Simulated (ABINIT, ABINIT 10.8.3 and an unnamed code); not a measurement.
## RbCdF3 (Pm-3m): Bethe-Salpeter spectra with ABINIT

Wanted: excitons and ε₂ of RbCdF3 (Pm-3m), with cost.

Program: ABINIT 10.8.3 and the unnamed code. Level of theory: LDA and many-body steps on it, plane waves. Results are calculated unless marked as measured.

## 1. Set-up

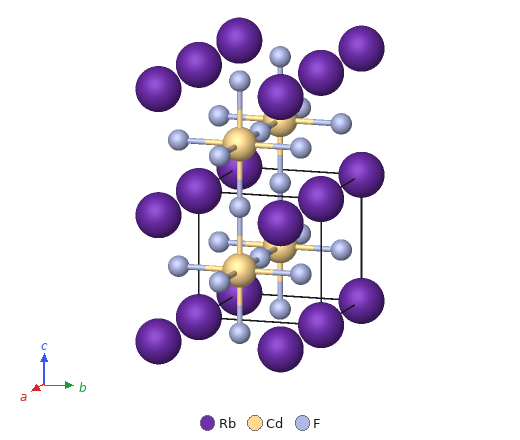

Start, viewed slightly off an axis; rubidium purple, cadmium orange, fluorine light blue. 2×1×2 cells are drawn. Some periodic images of atoms are drawn too.

Coordinates:

```cif
data_structure
_symmetry_space_group_name_H-M 'Pm-3m'
_symmetry_Int_Tables_number 221
_cell_length_a 4.4250
_cell_length_b 4.4250
_cell_length_c 4.4250
_cell_angle_alpha 90.000
_cell_angle_beta 90.000
_cell_angle_gamma 90.000
_cell_volume 86.64
loop_
_atom_site_label
_atom_site_type_symbol
_atom_site_symmetry_multiplicity
_atom_site_Wyckoff_symbol
_atom_site_fract_x
_atom_site_fract_y
_atom_site_fract_z
_atom_site_occupancy
Rb1 Rb 1 a 0.00000 0.00000 0.00000 1
Cd1 Cd 1 b 0.50000 0.50000 0.50000 1
F1 F 3 c 0.00000 0.50000 0.50000 1
```

The cell and positions are those that the Materials Project relaxed with its own functionals (PBE, PBE+U or r2SCAN), kept fixed.

## 2. Empty states on the mesh, 2×2×2 mesh, 73 bands

This step: ABINIT 10.8.3; DFT, LDA, plane waves, norm-conserving pseudopotentials.

The sums over transitions need many empty states on a uniform mesh; this step solves for them.

run.abi reads:

```
acell 3*1.0 Angstrom
rprim 
  4.424980730000 0.000000000000 0.000000000000
  0.000000000000 4.424980730000 0.000000000000
  0.000000000000 0.000000000000 4.424980730000
ntypat 3
znucl 37 48 9
natom 5
typat 1 2 3 3 3
xred 
  0.000000000000 0.000000000000 0.000000000000
  0.500000000000 0.500000000000 0.500000000000
  0.000000000000 0.500000000000 0.500000000000
  0.500000000000 0.000000000000 0.500000000000
  0.500000000000 0.500000000000 0.000000000000
pp_dirpath "pseudos"
pseudos "Rb.upf, Cd.upf, F.upf"
ecut 47
ngkpt 2 2 2
nshiftk 1
shiftk 0 0 0
kptopt 1
chksymbreak 0
iscf -2
irdden 1
istwfk *1
nband 73
nbdbuf 6
tolwfr 1e-09
nstep 60
prtvol 0
indata_prefix "in"
outdata_prefix "out"
tmpdata_prefix "tmp"
```

The run is started by

```bash
OMP_NUM_THREADS=1 mpirun -n 4 abinit run.abi > log
```

Numbers of over 12 decimals in the logs are rounded to 6 here.

Output:

```text
.Version 10.8.3 of ABINIT. v10.8.2 released Aug 2026.

 Symmetries : space group Pm -3 m (#221); Bravais cP (primitive cubic)
[... echo of the input left out ...]
== DATASET  1 ==================================================================
-   mpi_nproc: 4, omp_nthreads: 1 (-1 if OMP is not activated)

--- !DatasetInfo
iteration_state: {dtset: 1, }
dimensions: {natom: 5, nkpt: 4, mband: 73, nsppol: 1, nspinor: 1, nspden: 1, mpw: 9045, }
cutoff_energies: {ecut:  47.0, pawecutdg:  -1.0, }
[...]
1.11889    1.16051    1.16051    1.19558    1.19558    1.19558    1.27226    1.27226
   1.27226    1.29381    1.29449    1.29449    1.29449    1.35550    1.37455    1.37455
   1.37456
 prteigrs : prtvol=0 or 1, do not print more k-points.

== END DATASET(S) ==============================================================
================================================================================

 -outvars: echo values of variables after computation  --------
            nband          73
             nkpt           4
          spgroup         221
 [... the other variables as echoed above ...]

 Calculation completed.
```

Elapsed: 37 s, on 4 MPI ranks of Intel Xeon Platinum 8488C (Sapphire Rapids), shared host; peak memory 0.4 GiB; 2.5 min of CPU time.

This step gave:

* gap: 2.920 eV
* k of the valence top: 0.5, 0.5, 0.5
* k of the conduction bottom: 0, 0, 0
* least direct gap: 4.460 eV
* k points computed: 4
* lowest point of the top converged band, above the valence top: 33.38 eV

On this mesh the gap is 2.920 eV.

The density comes from a self-consistent run that is not shown.

## 3. Screening, 2×2×2 mesh, 67 bands, screening to 98 eV

The RPA dielectric matrix is built and inverted for each q.

This step: RPA screening on LDA, plane waves, norm-conserving pseudopotentials.

Edit run.abi of step 2 so:

```diff
@@ -23,10 +23,11 @@
 chksymbreak 0
-iscf -2
-irdden 1
 istwfk *1
-nband 73
-nbdbuf 6
-tolwfr 1e-09
-nstep 60
-prtvol 0
+occopt 1
+irdwfk 1
+optdriver 3
+nband 67
+ecuteps 3.6
+inclvkb 2
+awtr 1
+symchi 1
 indata_prefix "in"
```

Output:

```text
.Version 10.8.3 of ABINIT. v10.8.2 released Aug 2026.

 Symmetries : space group Pm -3 m (#221); Bravais cP (primitive cubic)
[... echo of the input left out ...]
== DATASET  1 ==================================================================
-   mpi_nproc: 4, omp_nthreads: 1 (-1 if OMP is not activated)

--- !DatasetInfo
iteration_state: {dtset: 1, }
dimensions: {natom: 5, nkpt: 4, mband: 67, nsppol: 1, nspinor: 1, nspden: 1, mpw: 9045, }
cutoff_energies: {ecut:  47.0, pawecutdg:  -1.0, }
[...]
--------------------------------------------------------------------------------
[... chi0 elements left out ...]
 For q-point:  0.000010 0.000020 0.000030
  dielectric constant =   2.4000
  dielectric constant without local fields =   2.5459

  Average fulfillment of the sum rule on Im[epsilon] for q-point    1 :     28.88  [%]
[... wings left out ...]
  q-point number  2        q = ( 0.500000, 0.000000, 0.000000) [r.l.u.]
--------------------------------------------------------------------------------
[... chi0 elements left out ...]
  Average fulfillment of the sum rule on Im[epsilon] for q-point    2 :     36.74  [%]

 [... 2 further q-points ...]
```

The job ended after 14 s (4 MPI ranks; peak memory 1 GiB).

This step gave:

| Property | Result |
| --- | --- |
| ε∞ with local fields, on this mesh, along the program's q direction | 2.4 |
| the same without local fields | 2.546 |
| plasma frequency | 28.21 eV |
| plane waves in the screening matrix | 179 |

Local fields lower ε∞ by 6 %. On a Γ-centred mesh this coarse the value itself is usually too large, while a short band sum pulls it down.

## 4. Self-energy, 2×2×2 mesh, 67 bands, screening to 98 eV

The self-energy is evaluated for the states that the input lists, and the levels follow from it, in one-shot runs by the linearised quasiparticle equation.

This step: G0W0 on LDA, plane waves, norm-conserving pseudopotentials.

Edit run.abi of step 3 so:

```diff
@@ -26,8 +26,17 @@
 irdwfk 1
-optdriver 3
+optdriver 4
 nband 67
+gwcalctyp 0
+ecutsigx 47
+symsigma 1
+nkptgw 2
+kptgw 
+  0.5000000000 0.5000000000 0.5000000000
+  0.0000000000 0.0000000000 0.0000000000
+bdgw 
+  24 28
+  23 28
 ecuteps 3.6
-inclvkb 2
-awtr 1
-symchi 1
+irdscr 1
+ppmodel 1
 indata_prefix "in"
```

Output:

```text
.Version 10.8.3 of ABINIT. v10.8.2 released Aug 2026.

 Symmetries : space group Pm -3 m (#221); Bravais cP (primitive cubic)
[... echo of the input left out ...]
== DATASET  1 ==================================================================
-   mpi_nproc: 4, omp_nthreads: 1 (-1 if OMP is not activated)

--- !DatasetInfo
iteration_state: {dtset: 1, }
dimensions: {natom: 5, nkpt: 4, mband: 67, nsppol: 1, nspinor: 1, nspden: 1, mpw: 9045, }
cutoff_energies: {ecut:  47.0, pawecutdg:  -1.0, }
[...]
Band     E0 <VxcDFT>   SigX SigC(E0)      Z dSigC/dE  Sig(E)    E-E0       E
[...]
27   8.599  -8.476  -3.443  -2.611   0.891  -0.122  -6.318   2.158  10.757
       28   8.599  -8.476  -3.443  -2.611   0.891  -0.122  -6.318   2.158  10.757

== END DATASET(S) ==============================================================
================================================================================

 -outvars: echo values of variables after computation  --------
           etotal      0.0000000000E+00
            nband          67
             nkpt           4
          spgroup         221
 [... the other variables as echoed above ...]

 Calculation completed.
```

It took 6 s on 4 MPI ranks; peak memory 0.85 GiB.

This step gave:

```
G0W0 gap on the points computed              : 6.526 eV
starting gap on the mesh                     : 2.920 eV
k of the valence top                         : 0.5, 0.5, 0.5
k of the conduction bottom                   : 0, 0, 0
least direct G0W0 gap on the computed points : 8.266 eV
```

The gap on the mesh goes from 2.92 eV to 6.53 eV, a correction of +3.61 eV.

The gap opens by 3.606 eV; the next steps shift the empty bands rigidly by 3.606 eV. The least direct G0W0 gap is 8.266 eV, so this shift leaves the direct transitions −0.20 eV off.

## 5. Excitons

Optical absorption needs the electron-hole interaction, solved here in a basis of vertical transitions on the mesh.

This step: Bethe-Salpeter equation on LDA with a scissors shift, plane waves, norm-conserving pseudopotentials.

Edit run.abi of step 4 so:

```diff
@@ -26,17 +26,17 @@
 irdwfk 1
-optdriver 4
-nband 67
-gwcalctyp 0
-ecutsigx 47
-symsigma 1
-nkptgw 2
-kptgw 
-  0.5000000000 0.5000000000 0.5000000000
-  0.0000000000 0.0000000000 0.0000000000
-bdgw 
-  24 28
-  23 28
+optdriver 99
+bs_calctype 1
+mbpt_sciss 3.606 eV
+bs_loband 12
+nband 28
+bs_exchange_term 1
+bs_coulomb_term 11
+bs_coupling 0
+bs_algorithm 1
+bs_freq_mesh 0 14 0.1 eV
+zcut 0.15 eV
 ecuteps 3.6
+ecutwfn 23.5
+inclvkb 2
 irdscr 1
-ppmodel 1
 indata_prefix "in"
```

Output:

```text
.Version 10.8.3 of ABINIT. v10.8.2 released Aug 2026.

 Symmetries : space group Pm -3 m (#221); Bravais cP (primitive cubic)
[... echo of the input left out ...]
== DATASET  1 ==================================================================
-   mpi_nproc: 4, omp_nthreads: 1 (-1 if OMP is not activated)

--- !DatasetInfo
iteration_state: {dtset: 1, }
dimensions: {natom: 5, nkpt: 4, mband: 28, nsppol: 1, nspinor: 1, nspden: 1, mpw: 3191, }
cutoff_energies: {ecut:  23.5, pawecutdg:  -1.0, }
electrons: {nelect:   5.00000000E+01, charge:   0.00000000E+00, occopt:   1.00000000E+00, tsmear:   1.00000000E-02, }

 Exciton: Calculation of dielectric properties by solving the Bethe-Salpeter equation
 in frequency domain and reciprocal space on a transitions basis set.
 Based on a program developed by L. Reining, V. Olevano, F. Sottile,
 S. Albrecht, and G. Onida. Incorporated in ABINIT by M. Giantomassi.

.Using double precision arithmetic ; gwpc =  8

[... cell and pseudopotentials left out ...]
--------------------------------------------------------------------------------

 ==== K-mesh for the wavefunctions ====
 Number of points in the irreducible wedge :     4
[... list of points left out ...]
 Together with 48 symmetry operations and time-reversal symmetry
 yields     8 points in the full Brillouin Zone.

 ==== Q-mesh for the screening function ====
 Number of points in the irreducible wedge :     4
[... list of points left out ...]
 Together with 48 symmetry operations and time-reversal symmetry
 yields     8 points in the full Brillouin Zone.

 vcoul_init : cutoff-mode = AUXILIARY_FUNCTION
 q-points for optical limit:   1
     1)      0.000010    0.000020    0.000030
 setmesh: FFT mesh size selected  =    25x   25x   25
          total number of points  =        15625

 ==== Fundamental parameters for the solution of the Bethe-Salpeter equation: ====
 Algorithm: Direct diagonalization.
 Dimension of the v, W matrices,  npweps  = 179
 Cutoff for the wavefunctions,    npwwfn  = 3191
 Number of k-points in the IBZ,   nkibz   = 4
 Highest empty band included,     nband   = 28
 === Spin UP ===
 Number of resonant transitions          336
 Lowest occupied state                   12
 Highest occupied state                  25
 Lowest unoccupied state                 26
 Highest unoccupied state                28
 Minimum frequency [eV]           Emin    =   0.00
 Maximum frequency [eV]           Emax    =  14.00
 Frequency step [eV]              dE      =   0.10
 Lorentzian broadening [eV]       eta     =   0.15
 RPA L0 with KS energies and KS wavefunctions
 Scissors operator energy [eV] =          3.61
 Local fields effects (v term) included
 Excitonic effects (W term) included
 Full W_GG' included
 W is read from an external SCR file
 Resonant-only calculation (Hermitian case)

 Calculating epsilon_Macro(q-->0,w), along the following directions:
 q = (  1.330854  0.000000  0.000000) [r.l.u.]
 q = (  0.000000  1.330854  0.000000) [r.l.u.]
 q = (  0.000000  0.000000  1.330854) [r.l.u.]
 q = (  1.330854  0.000000  0.000000) [r.l.u.]
 q = (  0.000000  1.330854  0.000000) [r.l.u.]
 q = (  0.000000  0.000000  1.330854) [r.l.u.]
 Number of electrons calculated from density =   49.9710; Expected =   50.0000
 average of density, n =  0.085465
 r_s =    1.4083
 omega_plasma =   28.2000 [eV]

. Writing resonant excitonic Hamiltonian on file out_BSR; file size=   0.00 [Gb].
 Direct diagonalization of the resonant excitonic Hamiltonian, Matrix size= 336
. Using LAPACK sequential version.
 Excitonic eigenvalues in eV up to n=   32
   6.22745   6.22746   6.22747   6.34255   6.34256   6.34260   7.91794   7.91816
   7.91818   8.42454   8.42457   8.42473   8.47223   8.47235   8.47238   8.59754
   8.59756   8.60015   8.81718   8.81787   8.81787   8.84433   8.84434   8.84565
   8.94053   8.94054   9.09827   9.14072   9.14093   9.14094   9.24998   9.25102

 First excitonic eigenvalue=    6.23 [eV]
 Last  excitonic eigenvalue=   17.24 [eV]

 GW  direct gap       8.07  0.00 [eV]
 EXC direct gap       6.23  0.00 [eV]
 EXC binding energy   1.84  0.00 [eV]

 Excitonic eigenvalues up to the GW energy gap [eV]
  1 (  6.23  0.00)
  2 (  6.23  0.00)
  3 (  6.23  0.00)
  4 (  6.34  0.00)
  5 (  6.34  0.00)
  6 (  6.34  0.00)
  7 (  7.92  0.00)
  8 (  7.92  0.00)
  9 (  7.92  0.00)

 Macroscopic dielectric function:
 omega [eV] <KS_RPA_nlf>  <GW_RPA_nlf>  <BSE>
   0.0000   1.6763   0.0000   1.4461   0.0000   1.5902   0.0000
   0.1000   1.6765   0.0005   1.4461   0.0001   1.5903   0.0003
   0.2000   1.6770   0.0010   1.4462   0.0002   1.5906   0.0006
   0.3000   1.6778   0.0015   1.4464   0.0004   1.5911   0.0009
   0.4000   1.6790   0.0020   1.4467   0.0005   1.5918   0.0012
   0.5000   1.6806   0.0026   1.4471   0.0006   1.5926   0.0015
   0.6000   1.6824   0.0031   1.4475   0.0007   1.5937   0.0018
   0.7000   1.6847   0.0037   1.4480   0.0008   1.5950   0.0021
   0.8000   1.6873   0.0042   1.4486   0.0010   1.5965   0.0024
   0.9000   1.6903   0.0048   1.4493   0.0011   1.5982   0.0027

 Writing KS-RPA macroscopic dielectric function without local fields to file: out_RPA_NLF_MDF
 Writing GW-RPA macroscopic dielectric function without local fields to file: out_GW_NLF_MDF
 Writing EXC Macroscopic dielectric function to file: out_EXC_MDF

== END DATASET(S) ==============================================================
================================================================================

 -outvars: echo values of variables after computation  --------
           etotal      0.0000000000E+00
            nband          28
             nkpt           4
          spgroup         221
 [... the other variables as echoed above ...]

 Calculation completed.
```

Run time: 7.5 s. Hardware: 4 MPI ranks; peak memory 0.43 GiB.

This step gave:

| Property | Result |
| --- | --- |
| direct gap of the transition levels | 8.066 eV |
| transitions in the window | 336 |
| first strong exciton (over a fiftieth of the strongest listed) | 6.227 eV |
| lowest state | 6.227 eV |
| binding of the lowest state below the direct gap | 1.839 eV |
| Coulomb term of one mesh cell | 1.925 eV |

The binding is 0.96 times the screened Coulomb term of one mesh cell (1.93 eV), so it is not shown settled.

The lowest state lies at 6.227 eV, 1.839 eV under the direct gap.

Lines within 3 meV are set at the lowest of them, and the highest group, which the list may cut short, is left out; lines within 3 meV are set at the lowest of them, and the highest group, which the list may cut short, is left out. Exciton lines, with heights relative to the strongest:

| position (eV) | lines merged | oscillator strength, relative |
| --- | --- | --- |
| 6.228 | 3 | 100 |
| 6.343 | 3 | 0.0 |
| 7.918 | 3 | 35 |
| 8.425 | 3 | 0.0 |

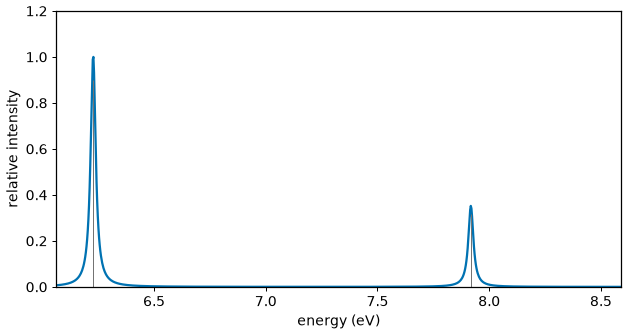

The exciton spectrum, broadened with Lorentzians of width 0.027 eV; bars mark the lines.

The ε₂ has structure finer than the step of the table below, so its rows give means over 1 eV, whole bins alone (the curve runs from 0 to 13.9 eV). Peaks (eV: height): BSE 6.2: 4.39, 7.9: 1.69, 8.9: 2.92, 10.2: 1.80; no electron-hole interaction 8.1: 2.80, 9.8: 0.805, 11.0: 2.06, 12.3: 3.62, 13.2: 1.49, 13.8: 1.13; Kohn-Sham, no shift 4.5: 2.75, 6.2: 0.791, 7.4: 2.06, 8.7: 3.61, 9.6: 1.50, 10.2: 1.12, 12.7: 0.686.

Mean over the three Cartesian directions of q; broadening 0.15 eV; transition window only. Limits: finite bands, cutoff and mesh; d shell near the gap, gap tends to lie low; no spin-orbit coupling; coarse k mesh; exciton not shown settled in the k mesh. ε₂ against photon energy; means over each step:

| photon energy (eV) | BSE | no electron-hole interaction | Kohn-Sham, no shift |
| --- | --- | --- | --- |
| 1 | 0.00307 | 0.00121 | 0.00554 |
| 2 | 0.00696 | 0.00261 | 0.0145 |
| 3 | 0.0134 | 0.00443 | 0.0422 |
| 4 | 0.0281 | 0.00714 | 0.743 |
| 5 | 0.0915 | 0.0120 | 0.558 |
| 6 | 1.66 | 0.0238 | 0.376 |
| 7 | 0.357 | 0.0844 | 1.01 |
| 8 | 0.808 | 1.14 | 1.02 |
| 9 | 1.61 | 0.181 | 2.04 |
| 10 | 1.17 | 0.435 | 0.931 |
| 11 | 0.780 | 1.19 | 0.247 |
| 12 | 0.389 | 1.97 | 0.263 |
| 13 | 0.230 | 1.23 | 0.275 |

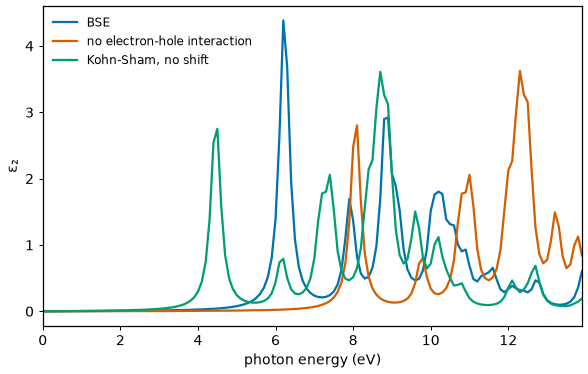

ε₂ against photon energy.

(Part 1 of 3 ends here.)

[Paths, hosts, dates, memory and timing lines, banners, echoed tables and standing remarks are left out of the program output.]

[Logs are printed without paths, hosts, clocks, repeated set-up lines and the standing remarks that a program may print on its own settings, such as how far it seeks lower states.]

[Runs of the session that timed out or met a known fault of the program may be left out.]

[Hosts, paths, dates, database ids (printed as entryN), source tags and the programs' standing remarks are cut or masked in the printed files.]

[G0W0 gaps are taken among the corrected bands and points alone; a level outside them can change the order at an edge.]

[Where the unnamed code stands beside ABINIT at settings called matched, ABINIT's density can come from a denser mesh and the files from another edition; pairs whose starting gaps differed by over 0.03 eV were left out, so agreement reads better than it is.]
